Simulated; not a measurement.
**Single-point calculation of Mg$_{3}$O$_{4}$ (part 1 of 2)**

- system: Mg$_{3}$O$_{4}$ (slab, 7 atoms in the cell)
- method: DFT, PBE, plane waves, PAW, PAW set soft_1, spin-polarised

The structure derives from an entry of the Crystallography Open Database. Figures and captions count atoms from 1; the log counts them from 0 in places.

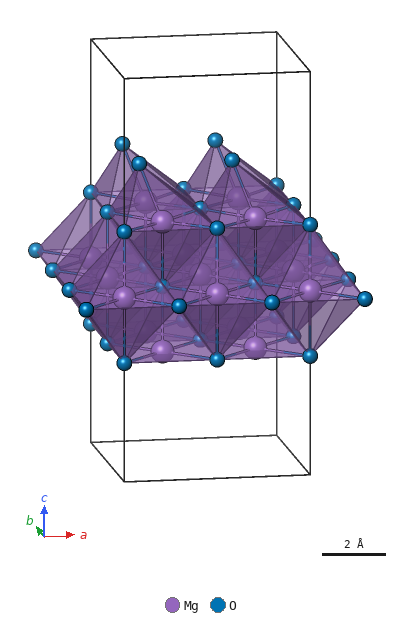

*The structure (polyhedral view of the 2 × 2 repeat of the cell, with the vacuum cut short, seen slightly off an axis; polyhedra are completed across the faces of the cell).*

Input:
```yaml
crystal:
  lattice:
    - [3.0085896345, 0.0, 0.0]
    - [0.0, 3.0085896345, 0.0]
    - [0.0, 0.0, 19.7799623498]
  atoms:
    - { symbol: Mg, position: [0.5, 0.5, 0.2022248541], spin: 2.0 }
    - { symbol: O, position: [0.0, 0.0, 0.2022248541], spin: 1.0 }
    - { symbol: Mg, position: [0.0, 0.0, 0.3100331121], spin: 3.0 }
    - { symbol: O, position: [0.5, 0.5, 0.3095409237], spin: 1.0 }
    - { symbol: Mg, position: [0.5, 0.5, 0.4161289127], spin: 3.0 }
    - { symbol: O, position: [0.0, 0.0, 0.4186035445], spin: 3.0 }
    - { symbol: O, position: [0.25, 0.5, 0.5132476767], spin: 2.0 }
kpoints:
  mp_grid: { grid: [9, 9, 1] }
hamiltonian:
  xc: pbe
  pseudopotentials: { kind: paw, paw: { folder: soft_1 } }
scf:
  occupations: { method: methfessel_paxton, width: 0.005 }
  mixing: { algorithm: broyden, beta: 0.9 }
output:
  forces: true
  eigenvalues: true
magnetization:
  spin_polarized: true
efield:
  axis: 3
  dipole_correction: true
  ramp_width: 0.04
```

Launch command:
```bash
dft run input.yaml --threads 2 --pin off --max-ram 6144MiB --backend cpu --events-out ev --progress --plain --runs-dir out
```

Output:
```
Engine: dft, x86_64-unknown-linux-gnu
Pseudopotentials: kind: paw
Pseudopotential: Mg, paw, valence charge 10, recommended cutoff 420 eV (normal), [file]
Pseudopotential: O, paw, valence charge 6, recommended cutoff 420 eV (normal), [file]
Functional definition: PBE
  parameter kappa = 0.804
  parameter beta = 0.06672455060314922
  exchange = pbe_x(kappa = kappa, mu = beta*pi^2/3)
  correlation = pbe_c(beta = beta)
Crystal: 7 atoms, lattice volume = 179.041 Å³
Basis set: ecut = 420 eV, 3443 PW (Γ), exchange–correlation on 48×48×270 points (8 copies of the dense FFT grid, shifted against one another)
Bands: 42, of which v1, the nominal top of the filled ones, is band 27 counted from 1 (26 counted from 0)
Symmetry: 2 space group operations
k-points: 25 of 81 (time reversal used)
Non-local potential: Mg, projectors of the file, l = 0: 3, l = 1: 2, l = 2: 1
Non-local potential: O, projectors of the file, l = 0: 2, l = 1: 2, l = 2: 1
PAW form: soft (Blöchl's): semilocal exchange-correlation on the pseudo side does not see the compensation charge
PAW one-centre angular grid: Mg, 110 points (default); XC on 64 Gauss nodes
PAW one-centre angular grid: O, 110 points (default); XC on 64 Gauss nodes
Initial density: superposition of atomic densities (neutral atoms: chi_scale 0, normalization atom)
Starting moments: Σ|m| = 15 μB on 7 of 7 sites
Initial wavefunctions: pseudopotential atomic-orbital guess
Functional: x = pbe(κ = 0.804, μ = 0.2195149727645171), c = pbe(β = 0.06672455060314922)
SCF iter   1: F=—  HF=-8036.432948 eV  |F-HF|=—  |Δ(HF+E_count)|=         —  Δρ=1.97e-1 (↑1.77e-1 ↓1.97e-1)  dr2=1.80e1  dr2_m=5.39e1  M=2.000 μB ∫|m|=2.719 μB  β_m=0.90  ethr=3.10e-3  p=0.000 e·Å  D=7.67e-6 V/Å  ΔV_dip=-0.00 eV  dr2_dipole=2.50e-2  V_vac-E_F(+/−)=8.58/8.58 eV  ⟨swp⟩=12.7  Hψ=11800  notcnv=0
efield: sawtooth ramp at fractional position 0.8377 (placed from the atoms, in the widest stretch of the axis that holds none; the zero of the levels goes with the place), width 0.0400; the density the first Hamiltonian is built on has a dipole p = 0.000 e·Å; the dipole correction subtracts the counter field D = 7.67e-6 V/Å, which shifts the + side's vacuum level by -0.00 eV against the − side's; the planar-averaged density in the ramp window peaks in size at 1.0e-5 e/Å³
preconditioner: auto → Resta (q_TF=auto, 2.234 Å⁻¹)  ε∞=1.7  [insulator: Δε(μ)=0.150 eV  Ē_g=17.907 eV  σ=0.005 eV  W_gap=1.00  n_scr=34 (ndim 8)  ℏωp=15.2 eV  f_vac=0.540  D(μ)=-0.00/eV (n_scr^D=0)  ε∞_Penn≈1.7  vacuum switching on, ρ_ref=2.3e-2 e/Å³]
spin=Collinear: Resta preconditioning applied to the charge; magnetization (m = ρ↑ − ρ↓) channel mixes plain (no charge-response kernel on spin).
SCF iter   2: F=—  HF=-8056.768788 eV  |F-HF|=—  |Δ(HF+E_count)|=    2.03e1  S|Δr|=    0.00e0  Δρ=1.26e-1 (↑9.47e-2 ↓1.26e-1)  dr2=1.15e2  dr2_m=3.36e0  M=1.256 μB ∫|m|=1.545 μB  β_m=0.90  ethr=3.10e-3  p=-0.169 e·Å  D=-1.71e-1 V/Å  ΔV_dip=3.38 eV  dr2_dipole=1.68e1  V_vac-E_F(+/−)=4.29/0.91 eV  ⟨swp⟩=5.2  Hψ=6359  notcnv=0  defer=224  κ⁻¹=1.0e0(r=1)
SCF iter   3: F=—  HF=-8073.599729 eV  |F-HF|=—  |Δ(HF+E_count)|=    1.68e1  S|Δr|=    0.00e0  Δρ=1.22e-1 (↑1.22e-1 ↓1.00e-1)  dr2=7.37e2  dr2_m=6.18e-1  M=0.025 μB ∫|m|=0.327 μB  β_m=0.90  ethr=3.10e-3  p=-0.853 e·Å  D=-8.62e-1 V/Å  ΔV_dip=17.05 eV  dr2_dipole=6.41e2  V_vac-E_F(+/−)=13.37/-3.69 eV  ⟨swp⟩=11.1  Hψ=8834  notcnv=0  defer=207  κ⁻¹=5.7e-2(r=2)
SCF iter   4: F=—  HF=-8044.846614 eV  |F-HF|=—  |Δ(HF+E_count)|=    2.88e1  S|Δr|=    0.00e0  Δρ=2.78e-2 (↑2.19e-2 ↓2.78e-2)  dr2=8.31e0  dr2_m=4.75e-2  M=0.173 μB ∫|m|=0.260 μB  β_m=0.90  ethr=3.10e-3  p=0.070 e·Å  D=7.06e-2 V/Å  ΔV_dip=-1.40 eV  dr2_dipole=4.73e-3  V_vac-E_F(+/−)=8.97/10.35 eV  ⟨swp⟩=6.0  Hψ=6546  notcnv=0  defer=241  κ⁻¹=1.3e-3(r=3)
SCF iter   5: F=—  HF=-8043.558660 eV  |F-HF|=—  |Δ(HF+E_count)|=    1.29e0  S|Δr|=    0.00e0  Δρ=1.46e-2 (↑1.20e-2 ↓1.46e-2)  dr2=1.22e0  dr2_m=8.39e-2  M=0.515 μB ∫|m|=0.527 μB  β_m=0.90  ethr=3.10e-3  p=0.057 e·Å  D=5.75e-2 V/Å  ΔV_dip=-1.14 eV  dr2_dipole=2.21e-1  V_vac-E_F(+/−)=9.26/10.37 eV  ⟨swp⟩=4.4  Hψ=4336  notcnv=0  defer=214  κ⁻¹=2.0e-4(r=4)
SCF iter   6: F=—  HF=-8043.509177 eV  |F-HF|=—  |Δ(HF+E_count)|=   4.95e-2  S|Δr|=    0.00e0  Δρ=2.51e-2 (↑1.77e-2 ↓2.51e-2)  dr2=1.41e0  dr2_m=6.36e-1  M=1.303 μB ∫|m|=1.309 μB  β_m=0.90  ethr=2.26e-3  p=0.001 e·Å  D=1.21e-3 V/Å  ΔV_dip=-0.02 eV  dr2_dipole=1.63e-2  V_vac-E_F(+/−)=9.43/9.44 eV  ⟨swp⟩=3.1  Hψ=3259  notcnv=0  defer=214  κ⁻¹=4.0e-5(r=5)
SCF iter   7: F=—  HF=-8043.904310 eV  |F-HF|=—  |Δ(HF+E_count)|=   3.95e-1  S|Δr|=    0.00e0  Δρ=2.09e-2 (↑1.82e-2 ↓2.09e-2)  dr2=3.55e-1  dr2_m=5.70e-1  M=2.000 μB ∫|m|=2.011 μB  β_m=0.90  ethr=2.26e-3  p=-0.045 e·Å  D=-4.53e-2 V/Å  ΔV_dip=0.90 eV  dr2_dipole=4.76e-2  V_vac-E_F(+/−)=8.78/7.88 eV  ⟨swp⟩=4.1  Hψ=3221  notcnv=0  defer=216  κ⁻¹=1.7e-5(r=6)
SCF iter   8: F=—  HF=-8044.143433 eV  |F-HF|=—  |Δ(HF+E_count)|=   2.39e-1  S|Δr|=    0.00e0  Δρ=9.56e-3 (↑4.26e-3 ↓9.56e-3)  dr2=3.16e-1  dr2_m=5.01e-2  M=2.000 μB ∫|m|=2.039 μB  β_m=0.90  ethr=6.57e-4  p=-0.072 e·Å  D=-7.29e-2 V/Å  ΔV_dip=1.44 eV  dr2_dipole=9.18e-3  V_vac-E_F(+/−)=8.16/6.70 eV  ⟨swp⟩=4.4  Hψ=4187  notcnv=0  defer=184  κ⁻¹=6.0e-6(r=7)
SCF iter   9: F=—  HF=-8044.114507 eV  |F-HF|=—  |Δ(HF+E_count)|=   2.89e-2  S|Δr|=    0.00e0  Δρ=3.93e-3 (↑2.50e-3 ↓3.93e-3)  dr2=1.03e-1  dr2_m=3.51e-3  M=2.000 μB ∫|m|=2.048 μB  β_m=3.60  ethr=5.85e-4  p=-0.107 e·Å  D=-1.09e-1 V/Å  ΔV_dip=2.15 eV  dr2_dipole=8.41e-3  V_vac-E_F(+/−)=7.86/5.70 eV  ⟨swp⟩=4.0  Hψ=3100  notcnv=0  defer=181
Mixer restart at iter 9: flushing history
spin-set hold released at iteration 9 (site moments contracting): the magnetisation degrees of freedom join the quasi-Newton model from the next iteration; the mixer history was flushed
SCF iter  10: F=—  HF=-8044.151674 eV  |F-HF|=—  |Δ(HF+E_count)|=   3.72e-2  S|Δr|=    0.00e0  Δρ=1.15e-2 (↑4.94e-3 ↓1.15e-2)  dr2=6.70e-1  dr2_m=4.16e-2  M=2.000 μB ∫|m|=2.063 μB  β_m=3.60  ethr=1.90e-4  p=-0.209 e·Å  D=-2.11e-1 V/Å  ΔV_dip=4.17 eV  dr2_dipole=3.29e-2  V_vac-E_F(+/−)=7.79/3.62 eV  ⟨swp⟩=5.1  Hψ=4718  notcnv=0  defer=218  κ⁻¹=1.0e0(r=1)
SCF iter  11: F=—  HF=-8044.090785 eV  |F-HF|=—  |Δ(HF+E_count)|=   6.09e-2  S|Δr|=    0.00e0  Δρ=6.55e-3 (↑2.84e-3 ↓6.55e-3)  dr2=8.30e-2  dr2_m=2.91e-2  M=2.000 μB ∫|m|=2.059 μB  β_m=3.60  ethr=1.90e-4  p=-0.241 e·Å  D=-2.44e-1 V/Å  ΔV_dip=4.83 eV  dr2_dipole=1.66e-2  V_vac-E_F(+/−)=8.06/3.23 eV  ⟨swp⟩=4.5  Hψ=3845  notcnv=0  defer=230  κ⁻¹=4.5e-2(r=2)
SCF iter  12: F=—  HF=-8044.089090 eV  |F-HF|=—  |Δ(HF+E_count)|=   1.70e-3  S|Δr|=    0.00e0  Δρ=1.79e-3 (↑1.79e-3 ↓1.08e-3)  dr2=2.49e-2  dr2_m=1.02e-3  M=2.000 μB ∫|m|=2.051 μB  β_m=3.60  ethr=1.54e-4  p=-0.214 e·Å  D=-2.16e-1 V/Å  ΔV_dip=4.28 eV  dr2_dipole=3.28e-3  V_vac-E_F(+/−)=7.96/3.68 eV  ⟨swp⟩=3.8  Hψ=3584  notcnv=0  defer=223  κ⁻¹=5.0e-3(r=3)
SCF iter  13: F=—  HF=-8044.087456 eV  |F-HF|=—  |Δ(HF+E_count)|=   1.63e-3  S|Δr|=    0.00e0  Δρ=1.60e-3 (↑1.60e-3 ↓6.70e-4)  dr2=1.13e-2  dr2_m=1.29e-3  M=2.000 μB ∫|m|=2.055 μB  β_m=3.60  ethr=4.60e-5  p=-0.204 e·Å  D=-2.06e-1 V/Å  ΔV_dip=4.07 eV  dr2_dipole=2.22e-3  V_vac-E_F(+/−)=7.95/3.88 eV  ⟨swp⟩=4.0  Hψ=3202  notcnv=0  defer=211  κ⁻¹=2.0e-3(r=4)
SCF iter  14: F=—  HF=-8044.088834 eV  |F-HF|=—  |Δ(HF+E_count)|=   1.38e-3  S|Δr|=    0.00e0  Δρ=4.87e-4 (↑4.71e-4 ↓4.87e-4)  dr2=1.48e-3  dr2_m=1.40e-4  M=2.000 μB ∫|m|=2.055 μB  β_m=3.60  ethr=2.10e-5  p=-0.210 e·Å  D=-2.12e-1 V/Å  ΔV_dip=4.19 eV  dr2_dipole=5.31e-5  V_vac-E_F(+/−)=7.94/3.75 eV  ⟨swp⟩=3.4  Hψ=2993  notcnv=0  defer=209  κ⁻¹=4.5e-4(r=5)
SCF iter  15: F=—  HF=-8044.088770 eV  |F-HF|=—  |Δ(HF+E_count)|=   6.34e-5  S|Δr|=    0.00e0  Δρ=1.37e-4 (↑1.05e-4 ↓1.37e-4)  dr2=2.44e-5  dr2_m=2.19e-5  M=2.000 μB ∫|m|=2.054 μB  β_m=3.60  ethr=2.74e-6  p=-0.211 e·Å  D=-2.13e-1 V/Å  ΔV_dip=4.21 eV  dr2_dipole=3.00e-6  V_vac-E_F(+/−)=7.94/3.73 eV  ⟨swp⟩=3.4  Hψ=3343  notcnv=0  defer=208  κ⁻¹=2.5e-5(r=6)
SCF iter  16: F=—  HF=-8044.088819 eV  |F-HF|=—  |Δ(HF+E_count)|=   4.88e-5  S|Δr|=    0.00e0  Δρ=9.45e-5 (↑9.45e-5 ↓9.06e-5)  dr2=8.83e-6  dr2_m=1.22e-5  M=2.000 μB ∫|m|=2.054 μB  β_m=3.60  ethr=4.53e-8  p=-0.210 e·Å  D=-2.13e-1 V/Å  ΔV_dip=4.21 eV  dr2_dipole=2.94e-7  V_vac-E_F(+/−)=7.94/3.73 eV  ⟨swp⟩=2.9  Hψ=3633  notcnv=0  defer=208  κ⁻¹=7.7e-6(r=7)
SCF iter  17: F=—  HF=-8044.088828 eV  |F-HF|=—  |Δ(HF+E_count)|=   8.83e-6  S|Δr|=    0.00e0  Δρ=3.88e-5 (↑3.88e-5 ↓2.56e-5)  dr2=1.48e-6  dr2_m=1.36e-6  M=2.000 μB ∫|m|=2.054 μB  β_m=3.60  ethr=1.63e-8  p=-0.210 e·Å  D=-2.13e-1 V/Å  ΔV_dip=4.21 eV  dr2_dipole=1.56e-8  V_vac-E_F(+/−)=7.94/3.73 eV  ⟨swp⟩=2.1  Hψ=3194  notcnv=0  defer=208  κ⁻¹=1.7e-6(r=8)
iter 18 did not close the SCF: its close was put off for a magnetic moment that had not settled (scf_convergence_deferred on its scf_iter line)
SCF iter  18: F=-8044.088829 eV  HF=-8044.088829 eV  |F-HF|=1.15e-7  |Δ(HF+E_count)|=   1.10e-6  S|Δr|=    0.00e0  Δρ=7.47e-6 (↑7.47e-6 ↓6.15e-6)  dr2=2.97e-8  dr2_m=6.89e-8  M=2.000 μB ∫|m|=2.054 μB  β_m=3.60  ethr=1.85e-10  p=-0.210 e·Å  D=-2.13e-1 V/Å  ΔV_dip=4.21 eV  dr2_dipole=3.25e-9  V_vac-E_F(+/−)=7.94/3.73 eV  ⟨swp⟩=16.3  Hψ=13322  notcnv=0  κ⁻¹=2.7e-7(r=8)
SCF iter  19: F=—  HF=-8044.088829 eV  |F-HF|=—  |Δ(HF+E_count)|=   2.72e-8  S|Δr|=    0.00e0  Δρ=9.30e-6 (↑9.10e-6 ↓9.30e-6)  dr2=8.51e-8  dr2_m=1.19e-7  M=2.000 μB ∫|m|=2.054 μB  β_m=3.60  ethr=5.50e-11  p=-0.211 e·Å  D=-2.13e-1 V/Å  ΔV_dip=4.21 eV  dr2_dipole=2.47e-9  V_vac-E_F(+/−)=7.94/3.73 eV  ⟨swp⟩=6.8  Hψ=9370  notcnv=0  κ⁻¹=2.2e-6(r=8)
SCF iter  20: F=-8044.088829 eV  HF=-8044.088829 eV  |F-HF|=2.78e-9  |Δ(HF+E_count)|=   1.61e-7  S|Δr|=    0.00e0  Δρ=2.17e-6 (↑2.17e-6 ↓1.76e-6)  dr2=4.17e-9  dr2_m=4.04e-9  M=2.000 μB ∫|m|=2.054 μB  ethr=5.50e-11  p=-0.211 e·Å  D=-2.13e-1 V/Å  ΔV_dip=4.21 eV  dr2_dipole=2.20e-10  V_vac-E_F(+/−)=7.94/3.73 eV  ⟨swp⟩=9.0  Hψ=8076  notcnv=0
SCF 1 converged in 20 iterations: F = -8044.088829 eV  dr2 = 4.17e-9
  greatest PAW one-centre occupation: 1.000 electrons in one spin orbital (limit 2), on the Mg atom at site 4 (counted from 0), in its partial waves of l = 0
```

The run behind this (7 atoms in its input) took 38 s on 2 threads of Intel Xeon Platinum 8488C (Sapphire Rapids), with a peak memory of 0.61 GiB. The host was shared, so the time is rough. The program was a development build.
